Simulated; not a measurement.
# CH₅GaOSSi: trial inputs and their diagnosis

3 inputs were typed for CH₅GaOSSi. Each is run as it stands; the log then has to tell whether the result can be used.

Computed with an electronic-structure code, Gaussian basis. Level: the settings change from run to run.

### Step 1. The geometry

An earlier PBE0-D4 in a triple-zeta def2 set relaxation fixed the geometry.

SMILES `[GaH2][SiH]1OCS1`, 10 atoms, charge 0, spin multiplicity 1.

Atoms are counted from 1 here; the program's logs count them from 0.

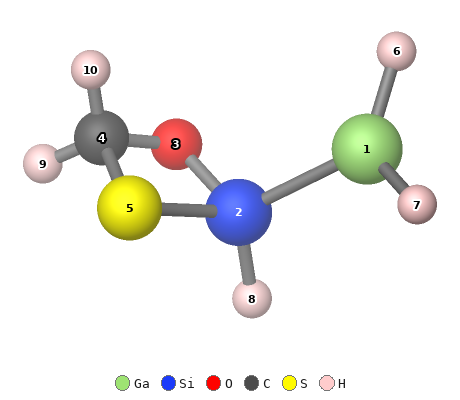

The structure; gallium green, silicon blue, oxygen red, carbon dark grey, sulfur yellow, hydrogen pink; atoms are numbered from 1 in the order of the file.

### Step 2. Attempt 1

Input file in.yaml:

```yaml
crystal:
  periodic: [false, false, false]
  atoms:
    - {symbol: Ga, position_ang: [-1.885689, 0.275758, -1.350381]}
    - {symbol: Si, position_ang: [-0.286537, -0.786661, 0.107432]}
    - {symbol: O, position_ang: [0.225252, 0.095467, 1.436832]}
    - {symbol: C, position_ang: [1.551141, 0.375483, 1.033203]}
    - {symbol: S, position_ang: [1.698874, -0.428437, -0.635876]}
    - {symbol: H, position_ang: [-2.520285, 1.669320, -1.005061]}
    - {symbol: H, position_ang: [-2.188332, -0.384398, -2.745368]}
    - {symbol: H, position_ang: [-0.585312, -2.199307, 0.488805]}
    - {symbol: H, position_ang: [2.272207, -0.067975, 1.723157]}
    - {symbol: H, position_ang: [1.718684, 1.450749, 0.947248]}
basis:
  gaussian: {orbitals: ANO-RCC-VTZP, fitting: {mean_field: cc-pVTZ-jkfit}}
total_charge: -3
magnetization: {spin_polarized: true, initial_magnetization: 1}
hamiltonian: {xc: {name: B97}}
output: {forces: true}
```

Launch:

```console
$ dft run in.yaml --threads 4 --pin off --events-out ev --progress --plain --max-ram 10444MiB
```

Log:

```text
Functional definition: B97
  name "B97"
  cite "Becke, J. Chem. Phys. 107, 8554 (1997) doi:10.1063/1.475007"
  parameter cx = 0.1943
  parameter cx0 = 0.8094
  parameter cx1 = 0.5073
  parameter cx2 = 0.7481
  parameter css0 = 0.1737
  parameter css1 = 2.3487
  parameter css2 = -2.4868
  parameter cos0 = 0.9454
  parameter cos1 = 0.7471
  parameter cos2 = -4.5961
  exchange = spin_sum(e_x_unif_s*poly(b97_u_x, cx0, cx1, cx2)) + cx*exact_x
  correlation = spin_sum(e_c_pw_same_spin*poly(b97_u_same, css0, css1, css2))
      + integral(e_c_pw_opposite_spin*poly(b97_u_opposite, cos0, cos1, cos2))
757 factors; integrals over basis functions are off by at most 4.5e-1 eV
mean field evaluation 1: about -74607.1122 eV, gradient 1.4e2 eV
mean field evaluation 2: about -71356.5977 eV, gradient 6.5e2 eV
mean field evaluation 4: about -74555.4292 eV, gradient 2.0e2 eV
mean field evaluation 8: about -74806.0139 eV, gradient 1.4e1 eV
mean field evaluation 16: about -74810.2389 eV, gradient 1.8e-1 eV
mean field evaluation 32: about -74786.9495 eV, gradient 5.7e1 eV
mean field evaluation 64: about -74810.2394 eV, gradient 1.1e-3 eV
mean field evaluation 96: about -74810.2394 eV, gradient 3.1e-2 eV
mean field evaluation 128: about -74808.9930 eV, gradient 5.1e0 eV
mean field evaluation 160: about -74810.2328 eV, gradient 4.3e-1 eV
mean field evaluation 192: about -74809.9433 eV, gradient 5.8e-1 eV
Error: SIGTERM received: run cancelled behind 200 evaluations of the mean field
```

It took 91 s on 4 threads of INTEL XEON PLATINUM 8581C at 2.30GHz, shared host.

Diagnosis: Time ran out. The charge is far from anything that the molecule holds. The typed spin has to follow the charge. It asks for charge -3; the species has 0. To mend it, type the charge that the molecule really has.

### Step 3. Attempt 2

Input file in.yaml:

```yaml
crystal:
  periodic: [false, false, false]
  atoms:
    - {symbol: Ga, position_ang: [-1.885689, 0.275758, -1.350381]}
    - {symbol: Si, position_ang: [-0.286537, -0.786661, 0.107432]}
    - {symbol: O, position_ang: [0.225252, 0.095467, 1.436832]}
    - {symbol: C, position_ang: [1.551141, 0.375483, 1.033203]}
    - {symbol: S, position_ang: [1.698874, -0.428437, -0.635876]}
    - {symbol: H, position_ang: [-2.520285, 1.669320, -1.005061]}
    - {symbol: H, position_ang: [-2.188332, -0.384398, -2.745368]}
    - {symbol: H, position_ang: [2.272207, -0.017975, 2.023157]}
    - {symbol: H, position_ang: [2.272207, -0.067975, 1.723157]}
    - {symbol: H, position_ang: [1.718684, 1.450749, 0.947248]}
basis:
  gaussian: {orbitals: def2-SVP}
hamiltonian: {xc: {name: HF}}
correlation: {method: bccd_t}
accuracy: high
```

Launched as before.

Log, cut to the lines that bear on the results:

```text
Functional definition: HF
  name "HF"
  cite "Fock, Z. Phys. 61, 126 (1930) doi:10.1007/BF01340294"
  parent pbe
[...]
2573 factors; integrals over basis functions are off by at most 9.6e-9 eV
[...]
mean field -74123.89098770 eV, -2724.0027508201 hartree, gradient 1.8e-8 eV, S^2 0.000000; 1 other end points of the search recorded, 0 dependent functions left out; unrestricted orbitals would lower it
21 core orbitals not correlated: weight in the atoms' cores, before any rotation towards them, 1.000 or more for the frozen orbitals, at most 0.000 for the correlated occupied ones
reference -74123.89098770 eV, -2724.0027508201 hartree; 19, 19 occupied and 81, 81 virtual orbitals, 2573 factors
second order -20.53266487 eV of doubles, -0.00000000 eV of singles
cycle   1  -20.68111299 eV  change   -1.5e-1 eV  update   1.5e-1
[...]
cycle  35  -21.59760669 eV  change  -8.4e-10 eV  update   2.0e-9
perturbative correction -0.96748223 eV, -0.0355543163 hartree
Total energy: -74146.45607663 eV, -2724.8320025429 hartree
```

Wall time 23 s (4 threads of INTEL XEON PLATINUM 8581C at 2.30GHz, shared host); peak memory 1.5 GiB.

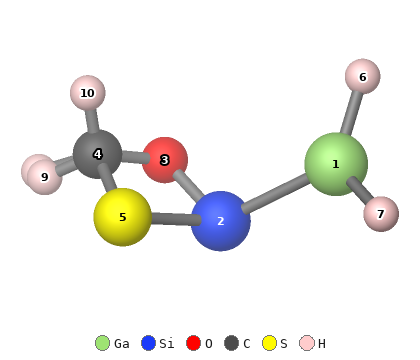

The geometry of this input.

Diagnosis: It ended without an error, which proves nothing about the input. One atom was put on top of another. The shortest distance is 0.30 Å (H8–H9), against 1.09 Å in the relaxed molecule. Its energy is no property of the relaxed molecule. To mend it, restore the atom's position.

### Step 4. Attempt 3

Input file in.yaml:

```yaml
crystal:
  periodic: [false, false, false]
  atoms:
    - {symbol: Ga, position_ang: [-1.885689, 0.275758, -1.350381]}
    - {symbol: Si, position_ang: [-0.286537, -0.786661, 0.107432]}
    - {symbol: O, position_ang: [0.225252, 0.095467, 1.436832]}
    - {symbol: C, position_ang: [1.551141, 0.375483, 1.033203]}
    - {symbol: S, position_ang: [1.698874, -0.428437, -0.635876]}
    - {symbol: H, position_ang: [-2.520285, 1.669320, -1.005061]}
    - {symbol: H, position_ang: [-2.188332, -0.384398, -2.745368]}
    - {symbol: H, position_ang: [-0.585312, -2.199307, 0.488805]}
    - {symbol: H, position_ang: [2.272207, -0.067975, 1.723157]}
    - {symbol: H, position_ang: [1.718684, 1.450749, 0.947248]}
basis:
  gaussian: {orbitals: aug-cc-pVTZ}
total_charge: -1
magnetization: {spin_polarized: true, initial_magnetization: 1}
hamiltonian: {xc: {name: HF}}
correlation: {method: mp2, frozen_orbitals: {Ga: 0}}
output: {forces: true}
```

The command is unchanged.

Log:

```text
Functional definition: HF
  name "HF"
  cite "Fock, Z. Phys. 61, 126 (1930) doi:10.1007/BF01340294"
  parent pbe
  exchange = exact_x
  correlation = 0
Error: "frozen_orbitals" has no count for Si
```

It took 0.05 s on 4 threads of INTEL XEON PLATINUM 8581C at 2.30GHz, shared host.

Diagnosis: The program refused the input. Frozen orbitals are typed for one element alone, and the program wants a count for each. It also asks for charge -1 and multiplicity 2, another species or state than the molecule above. To mend it, leave frozen_orbitals out, or give every element a count that its core really has, and set charge and spin to those of the species named.

### Step 5. How the tries ended

| attempt | level | ended | cause | time |
| --- | --- | --- | --- | --- |
| 1 | B97/ANO-RCC-VTZP | timeout | the charge is far from anything that the molecule holds | 91 s |
| 2 | BCCD(T)/def2-SVP | converged | one atom was put on top of another | 23 s |
| 3 | MP2/aug-cc-pVTZ | refused | frozen orbitals are typed for one element alone, and the program wants a count for each | 0.05 s |

In words: 1 timeout, 1 converged, 1 refused. A refusal costs next to no computing time. The dangerous case is the input that converges on a wrong geometry, charge, spin, basis or grid: often only a look at the input shows it.

Hardware for the timed runs behind this: 4 threads of Intel Xeon Platinum 8581C. The machines were shared, and the program was a development build.
